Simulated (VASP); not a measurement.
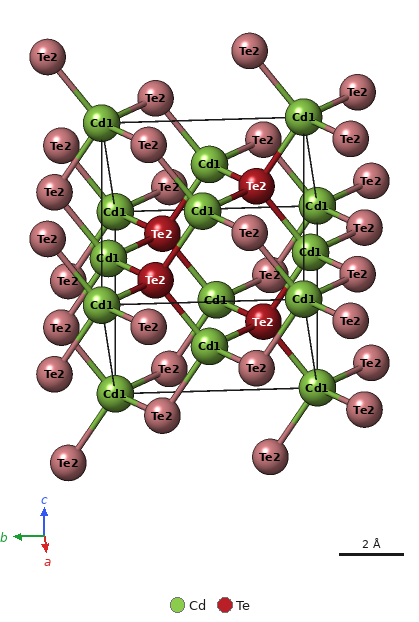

Fig. 1: The input geometry (ball-and-stick view of the cell 4 times as large as that of the calculation, set on its symmetry axes, seen at an oblique angle; neighbours outside the cell are drawn fainter; atoms are numbered from 1 in the order of the input). Near neighbours in the crystal (not all of them lie inside the picture): Cd has 4 Te at 2.78 Å; Te has 4 Cd at 2.78 Å.

# Geometry relaxation, with input and output: CdTe (part 1 of 4)

CdTe (F-43m, 2 atoms in the cell), computed with Kohn-Sham DFT of a periodic cell, PBE, VASP PAW PBE potentials, recommended, no spin polarisation (VASP 6.6.1).

The structure derives from an entry of the Crystallography Open Database.

INCAR
```
PREC = Accurate ; ENCUT = 520
EDIFF = 1E-7 ; ISMEAR = 0
SIGMA = 0.02 ; LREAL = F
LASPH = T ; NELM = 4
ALGO = Fast ; ISIF = 3
LWAVE = F ; LCHARG = F
GGA = PE ; IBRION = 2
NSW = 80 ; EDIFFG = -0.002
```

KPOINTS
```
regular mesh
0
Gamma
  8 8 8
```

POSCAR
```
CdTe
1.0
    0.0000000000      3.2050000000      3.2050000000
    3.2050000000      0.0000000000      3.2050000000
    3.2050000000      3.2050000000      0.0000000000
Cd Te
1 1
Direct
    0.0000000000      0.0000000000      0.0000000000
    0.2500000000      0.2500000000      0.2500000000
```

Hardware: 1 thread of Intel Xeon (Sapphire Rapids), 64 GiB of memory available, shared host.

Launched with:
```bash
cat potpaw_PBE.64/Cd/POTCAR potpaw_PBE.64/Te/POTCAR > POTCAR
mpirun -np 1 vasp_std > vasp.out
```

OSZICAR
```
N       E                     dE             d eps       ncg     rms          rms(c)
DAV:   1     0.105019847225E+03    0.10502E+03   -0.85220E+03   762   0.121E+03
DAV:   2    -0.820526215265E+00   -0.10584E+03   -0.10234E+03   864   0.279E+02
DAV:   3    -0.491448514841E+01   -0.40940E+01   -0.40850E+01   914   0.578E+01
DAV:   4    -0.495427031387E+01   -0.39785E-01   -0.39782E-01  1058   0.502E+00
   1 F= -.49542703E+01 E0= -.49542703E+01  d E =-.495427E+01
       N       E                     dE             d eps       ncg     rms          rms(c)
DAV:   1    -0.202539318582E+02   -0.15339E+02   -0.26425E+02   869   0.202E+02    0.428E+01
RMM:   2    -0.412695872925E+01    0.16127E+02   -0.86425E+01   754   0.101E+02    0.920E+00
RMM:   3    -0.328142192999E+01    0.84554E+00   -0.37367E+00   754   0.226E+01    0.506E+00
RMM:   4    -0.309989833316E+01    0.18152E+00   -0.54395E-01   754   0.524E+00
   2 F= -.30998983E+01 E0= -.30998983E+01  d E =0.185437E+01
       N       E                     dE             d eps       ncg     rms          rms(c)
DAV:   1    -0.108350447849E+02   -0.75536E+01   -0.14672E+02   824   0.183E+02    0.321E+01
RMM:   2    -0.546664238140E+01    0.53684E+01   -0.13176E+01   754   0.510E+01    0.124E+01
RMM:   3    -0.476044281917E+01    0.70620E+00   -0.12369E+00   754   0.135E+01    0.114E+01
RMM:   4    -0.452251138273E+01    0.23793E+00   -0.36449E-01   754   0.435E+00
   3 F= -.45225114E+01 E0= -.45225114E+01  d E =0.431759E+00
       N       E                     dE             d eps       ncg     rms          rms(c)
DAV:   1    -0.497869942229E+01   -0.21826E+00   -0.62386E+00   809   0.351E+01    0.408E+00
RMM:   2    -0.468945901749E+01    0.28924E+00   -0.70334E-01   754   0.106E+01    0.210E+00
RMM:   3    -0.465757334900E+01    0.31886E-01   -0.78126E-02   754   0.243E+00    0.173E+00
RMM:   4    -0.465111801468E+01    0.64553E-02   -0.14040E-02   754   0.945E-01
   4 F= -.46511180E+01 E0= -.46511180E+01  d E =0.303152E+00
       N       E                     dE             d eps       ncg     rms          rms(c)
DAV:   1    -0.473203627319E+01   -0.74463E-01   -0.81441E-01   814   0.123E+01    0.153E+00
RMM:   2    -0.469395361683E+01    0.38083E-01   -0.98277E-02   754   0.388E+00    0.596E-01
RMM:   3    -0.469012563267E+01    0.38280E-02   -0.10875E-02   754   0.853E-01    0.496E-01
RMM:   4    -0.468950796191E+01    0.61767E-03   -0.18016E-03   754   0.362E-01
   5 F= -.46895080E+01 E0= -.46895080E+01  d E =0.264762E+00
       N       E                     dE             d eps       ncg     rms          rms(c)
DAV:   1    -0.472285932669E+01   -0.32734E-01   -0.27656E-01   869   0.709E+00    0.874E-01
RMM:   2    -0.471053292736E+01    0.12326E-01   -0.31943E-02   754   0.221E+00    0.320E-01
RMM:   3    -0.470926430678E+01    0.12686E-02   -0.36050E-03   754   0.489E-01    0.265E-01
RMM:   4    -0.470906074076E+01    0.20357E-03   -0.56927E-04   754   0.203E-01
   6 F= -.47090607E+01 E0= -.47090607E+01  d E =0.245210E+00
       N       E                     dE             d eps       ncg     rms          rms(c)
DAV:   1    -0.472144124805E+01   -0.12177E-01   -0.67301E-02   834   0.347E+00    0.422E-01
RMM:   2    -0.471848295928E+01    0.29583E-02   -0.76876E-03   754   0.108E+00    0.156E-01
RMM:   3    -0.471817367708E+01    0.30928E-03   -0.87151E-04   754   0.237E-01    0.128E-01
RMM:   4    -0.471812051706E+01    0.53160E-04   -0.13785E-04   754   0.100E-01
   7 F= -.47181205E+01 E0= -.47181205E+01  d E =0.236150E+00
       N       E                     dE             d eps       ncg     rms          rms(c)
DAV:   1    -0.472329468223E+01   -0.51210E-02   -0.16712E-02   849   0.172E+00    0.208E-01
RMM:   2    -0.472256917572E+01    0.72551E-03   -0.18900E-03   754   0.533E-01    0.765E-02
RMM:   3    -0.472249173519E+01    0.77441E-04   -0.21603E-04   754   0.118E-01    0.626E-02
RMM:   4    -0.472247653301E+01    0.15202E-04   -0.33870E-05   754   0.498E-02
   8 F= -.47224765E+01 E0= -.47224765E+01  d E =0.231794E+00
       N       E                     dE             d eps       ncg     rms          rms(c)
DAV:   1    -0.472481392876E+01   -0.23222E-02   -0.41525E-03   844   0.858E-01    0.103E-01
RMM:   2    -0.472463607575E+01    0.17785E-03   -0.46566E-04   754   0.265E-01    0.380E-02
RMM:   3    -0.472461634596E+01    0.19730E-04   -0.53347E-05   754   0.584E-02    0.309E-02
RMM:   4    -0.472461145616E+01    0.48898E-05   -0.83650E-06   754   0.247E-02
   9 F= -.47246115E+01 E0= -.47246115E+01  d E =0.229659E+00
       N       E                     dE             d eps       ncg     rms          rms(c)
DAV:   1    -0.472571905603E+01   -0.11027E-02   -0.10383E-03   874   0.429E-01    0.515E-02
RMM:   2    -0.472567514939E+01    0.43907E-04   -0.11624E-04   754   0.132E-01    0.189E-02
RMM:   3    -0.472566997122E+01    0.51782E-05   -0.13380E-05   754   0.292E-02    0.154E-02
RMM:   4    -0.472566819406E+01    0.17772E-05   -0.20837E-06   754   0.124E-02
  10 F= -.47256682E+01 E0= -.47256682E+01  d E =0.228602E+00
       N       E                     dE             d eps       ncg     rms          rms(c)
DAV:   1    -0.472620667800E+01   -0.53671E-03   -0.25873E-04   839   0.214E-01    0.257E-02
RMM:   2    -0.472619603155E+01    0.10646E-04   -0.28862E-05   754   0.658E-02    0.944E-03
RMM:   3    -0.472619461482E+01    0.14167E-05   -0.33181E-06   754   0.145E-02    0.767E-03
RMM:   4    -0.472619388999E+01    0.72483E-06   -0.51959E-07   656   0.614E-03
  11 F= -.47261939E+01 E0= -.47261939E+01  d E =0.228076E+00
       N       E                     dE             d eps       ncg     rms          rms(c)
DAV:   1    -0.472645931871E+01   -0.26470E-03   -0.64560E-05   864   0.107E-01    0.128E-02
RMM:   2    -0.472645678766E+01    0.25310E-05   -0.71978E-06   754   0.328E-02    0.472E-03
RMM:   3    -0.472645637042E+01    0.41724E-06   -0.83085E-07   684   0.727E-03    0.385E-03
RMM:   4    -0.472645604837E+01    0.32205E-06   -0.12523E-07   383   0.308E-03
  12 F= -.47264560E+01 E0= -.47264560E+01  d E =0.227814E+00
       N       E                     dE             d eps       ncg     rms          rms(c)
DAV:   1    -0.472658781095E+01   -0.13144E-03   -0.16028E-05   839   0.531E-02    0.633E-03
RMM:   2    -0.472658724793E+01    0.56302E-06   -0.17731E-06   753   0.163E-02    0.237E-03
RMM:   3    -0.472658711164E+01    0.13629E-06   -0.20543E-07   425   0.361E-03    0.194E-03
RMM:   4    -0.472658695991E+01    0.15173E-06   -0.30179E-08   379   0.163E-03
  13 F= -.47265870E+01 E0= -.47265870E+01  d E =0.227683E+00
       N       E                     dE             d eps       ncg     rms          rms(c)
DAV:   1    -0.472665260528E+01   -0.65494E-04   -0.39599E-06   869   0.264E-02    0.315E-03
RMM:   2    -0.472665249659E+01    0.10869E-06   -0.43965E-07   520   0.811E-03    0.119E-03
RMM:   3    -0.472665244660E+01    0.49992E-07   -0.49691E-08   379   0.174E-03
  14 F= -.47266524E+01 E0= -.47266524E+01  d E =0.227618E+00
       N       E                     dE             d eps       ncg     rms          rms(c)
DAV:   1    -0.472668516138E+01   -0.32665E-04   -0.11541E-06   689   0.148E-02    0.176E-03
RMM:   2    -0.472668513957E+01    0.21806E-07   -0.14629E-07   378   0.470E-03
  15 F= -.47266851E+01 E0= -.47266851E+01  d E =0.227585E+00
       N       E                     dE             d eps       ncg     rms          rms(c)
DAV:   1    -0.472670149306E+01   -0.16332E-04   -0.20060E-07   607   0.614E-03    0.775E-04
RMM:   2    -0.472670147614E+01    0.16915E-07   -0.35677E-08   373   0.224E-03
  16 F= -.47267015E+01 E0= -.47267015E+01  d E =0.227569E+00
       N       E                     dE             d eps       ncg     rms          rms(c)
DAV:   1    -0.472670963578E+01   -0.81427E-05   -0.48037E-08   387   0.307E-03    0.415E-04
RMM:   2    -0.472670962584E+01    0.99387E-08   -0.78028E-09   302   0.109E-03
  17 F= -.47267096E+01 E0= -.47267096E+01  d E =0.227561E+00
       N       E                     dE             d eps       ncg     rms          rms(c)
DAV:   1    -0.472671370063E+01   -0.40649E-05   -0.10421E-08   377   0.139E-03    0.221E-04
RMM:   2    -0.472671369482E+01    0.58128E-08   -0.15855E-09   165   0.507E-04
  18 F= -.47267137E+01 E0= -.47267137E+01  d E =0.227557E+00
       N       E                     dE             d eps       ncg     rms          rms(c)
DAV:   1    -0.472671573030E+01   -0.20297E-05   -0.23655E-09   377   0.630E-04    0.115E-04
RMM:   2    -0.472671572729E+01    0.30157E-08    0.00000E+00    13   0.232E-04
  19 F= -.47267157E+01 E0= -.47267157E+01  d E =0.227555E+00
       N       E                     dE             d eps       ncg     rms          rms(c)
DAV:   1    -0.646641850538E+01   -0.17397E+01   -0.36802E+01   824   0.827E+01    0.127E+01
RMM:   2    -0.503506599686E+01    0.14314E+01   -0.33719E+00   754   0.242E+01    0.417E+00
RMM:   3    -0.485125690767E+01    0.18381E+00   -0.41985E-01   754   0.638E+00    0.383E+00
RMM:   4    -0.481332134322E+01    0.37936E-01   -0.74335E-02   754   0.162E+00
  20 F= -.48133213E+01 E0= -.48133213E+01  d E =-.866056E-01
       N       E                     dE             d eps       ncg     rms          rms(c)
DAV:   1    -0.652253211727E+01   -0.16713E+01   -0.39823E+01   804   0.832E+01    0.130E+01
RMM:   2    -0.497096922768E+01    0.15516E+01   -0.36055E+00   754   0.246E+01    0.434E+00
RMM:   3    -0.476589173739E+01    0.20508E+00   -0.47348E-01   754   0.662E+00    0.406E+00
RMM:   4    -0.472329407951E+01    0.42598E-01   -0.86743E-02   754   0.171E+00
  21 F= -.47232941E+01 E0= -.47232941E+01  d E =0.342165E-02
       N       E                     dE             d eps       ncg     rms          rms(c)
DAV:   1    -0.499557514660E+01   -0.22968E+00   -0.50802E+00   844   0.277E+01    0.354E+00
RMM:   2    -0.479184087429E+01    0.20373E+00   -0.57630E-01   754   0.883E+00    0.101E+00
RMM:   3    -0.477210183214E+01    0.19739E-01   -0.72921E-02   754   0.200E+00    0.738E-01
RMM:   4    -0.477046652110E+01    0.16353E-02   -0.82654E-03   754   0.829E-01
  22 F= -.47704665E+01 E0= -.47704665E+01  d E =-.437508E-01
       N       E                     dE             d eps       ncg     rms          rms(c)
DAV:   1    -0.512241321507E+01   -0.35031E+00   -0.64747E+00   834   0.316E+01    0.379E+00
RMM:   2    -0.483443278116E+01    0.28798E+00   -0.81821E-01   754   0.104E+01    0.125E+00
RMM:   3    -0.480748845269E+01    0.26944E-01   -0.95422E-02   754   0.217E+00    0.978E-01
RMM:   4    -0.480473682688E+01    0.27516E-02   -0.12681E-02   754   0.104E+00
  23 F= -.48047368E+01 E0= -.48047368E+01  d E =-.780211E-01
       N       E                     dE             d eps       ncg     rms          rms(c)
DAV:   1    -0.484002210423E+01   -0.32534E-01   -0.60718E-01   814   0.982E+00    0.117E+00
RMM:   2    -0.481297726029E+01    0.27045E-01   -0.70280E-02   754   0.310E+00    0.465E-01
RMM:   3    -0.481007279104E+01    0.29045E-02   -0.89343E-03   754   0.699E-01    0.374E-01
RMM:   4    -0.480975657170E+01    0.31622E-03   -0.13401E-03   754   0.330E-01
  24 F= -.48097566E+01 E0= -.48097566E+01  d E =-.830408E-01
       N       E                     dE             d eps       ncg     rms          rms(c)
DAV:   1    -0.481280291854E+01   -0.27301E-02   -0.46235E-02   829   0.271E+00    0.323E-01
RMM:   2    -0.481089852050E+01    0.19044E-02   -0.47796E-03   754   0.816E-01    0.122E-01
RMM:   3    -0.481068766704E+01    0.21085E-03   -0.63946E-04   754   0.193E-01    0.992E-02
RMM:   4    -0.481067087621E+01    0.16791E-04   -0.92468E-05   754   0.834E-02
  25 F= -.48106709E+01 E0= -.48106709E+01  d E =-.839551E-01
       N       E                     dE             d eps       ncg     rms          rms(c)
DAV:   1    -0.481324875304E+01   -0.25611E-02   -0.42110E-02   829   0.262E+00    0.327E-01
RMM:   2    -0.481146845781E+01    0.17803E-02   -0.46553E-03   754   0.817E-01    0.110E-01
RMM:   3    -0.481128429650E+01    0.18416E-03   -0.58355E-04   754   0.188E-01    0.908E-02
RMM:   4    -0.481126869939E+01    0.15597E-04   -0.80845E-05   754   0.779E-02
  26 F= -.48112687E+01 E0= -.48112687E+01  d E =-.845530E-01
       N       E                     dE             d eps       ncg     rms          rms(c)
DAV:   1    -0.481227329879E+01   -0.98900E-03   -0.15673E-02   844   0.160E+00    0.198E-01
RMM:   2    -0.481161060262E+01    0.66270E-03   -0.17111E-03   754   0.495E-01    0.684E-02
RMM:   3    -0.481154180878E+01    0.68794E-04   -0.21687E-04   754   0.115E-01    0.565E-02
RMM:   4    -0.481153747664E+01    0.43321E-05   -0.30349E-05   754   0.477E-02
  27 F= -.48115375E+01 E0= -.48115375E+01  d E =-.848217E-01
       N       E                     dE             d eps       ncg     rms          rms(c)
DAV:   1    -0.482206848217E+01   -0.10527E-01   -0.21393E-01   829   0.594E+00    0.743E-01
RMM:   2    -0.481288898558E+01    0.91795E-02   -0.24480E-02   754   0.188E+00    0.245E-01
RMM:   3    -0.481195806314E+01    0.93092E-03   -0.29755E-03   754   0.423E-01    0.201E-01
RMM:   4    -0.481186005202E+01    0.98011E-04   -0.41199E-04   754   0.178E-01
  28 F= -.48118601E+01 E0= -.48118601E+01  d E =-.322575E-03
       N       E                     dE             d eps       ncg     rms          rms(c)
DAV:   1    -0.487457033064E+01   -0.62612E-01   -0.13771E+00   834   0.151E+01    0.184E+00
RMM:   2    -0.481466825475E+01    0.59902E-01   -0.16291E-01   754   0.480E+00    0.612E-01
RMM:   3    -0.480877304907E+01    0.58952E-02   -0.19088E-02   754   0.104E+00    0.492E-01
RMM:   4    -0.480811169590E+01    0.66135E-03   -0.26858E-03   754   0.462E-01
  29 F= -.48081117E+01 E0= -.48081117E+01  d E =0.342578E-02
       N       E                     dE             d eps       ncg     rms          rms(c)
DAV:   1    -0.482123915748E+01   -0.12466E-01   -0.23086E-01   834   0.632E+00    0.854E-01
RMM:   2    -0.481141570884E+01    0.98234E-02   -0.26711E-02   754   0.202E+00    0.252E-01
RMM:   3    -0.481043551694E+01    0.98019E-03   -0.31256E-03   754   0.460E-01    0.211E-01
RMM:   4    -0.481029281433E+01    0.14270E-03   -0.41450E-04   754   0.170E-01
  30 F= -.48102928E+01 E0= -.48102928E+01  d E =0.124466E-02
       N       E                     dE             d eps       ncg     rms          rms(c)
DAV:   1    -0.482763766616E+01   -0.17202E-01   -0.32906E-01   824   0.745E+00    0.953E-01
RMM:   2    -0.481348986687E+01    0.14148E-01   -0.36800E-02   754   0.234E+00    0.327E-01
RMM:   3    -0.481197236060E+01    0.15175E-02   -0.45301E-03   754   0.541E-01    0.275E-01
RMM:   4    -0.481174913905E+01    0.22322E-03   -0.64510E-04   754   0.214E-01
  31 F= -.48117491E+01 E0= -.48117491E+01  d E =-.211662E-03
       N       E                     dE             d eps       ncg     rms          rms(c)
DAV:   1    -0.481229260478E+01   -0.32024E-03   -0.93497E-03   784   0.123E+00    0.151E-01
RMM:   2    -0.481188636367E+01    0.40624E-03   -0.10487E-03   754   0.382E-01    0.598E-02
RMM:   3    -0.481184119320E+01    0.45170E-04   -0.13278E-04   754   0.878E-02    0.491E-02
RMM:   4    -0.481183239250E+01    0.88007E-05   -0.20993E-05   754   0.405E-02
  32 F= -.48118324E+01 E0= -.48118324E+01  d E =-.294916E-03
       N       E                     dE             d eps       ncg     rms          rms(c)
DAV:   1    -0.481185510142E+01   -0.13908E-04   -0.26749E-04   824   0.207E-01    0.245E-02
RMM:   2    -0.481184499100E+01    0.10110E-04   -0.26614E-05   754   0.607E-02    0.927E-03
```

The PBE cell relaxation behind this (2 atoms in its input) took 3.5 min of wall time on one MPI rank of Intel Xeon Platinum 8488C (Sapphire Rapids). The machine was shared with other jobs, which can slow a run.
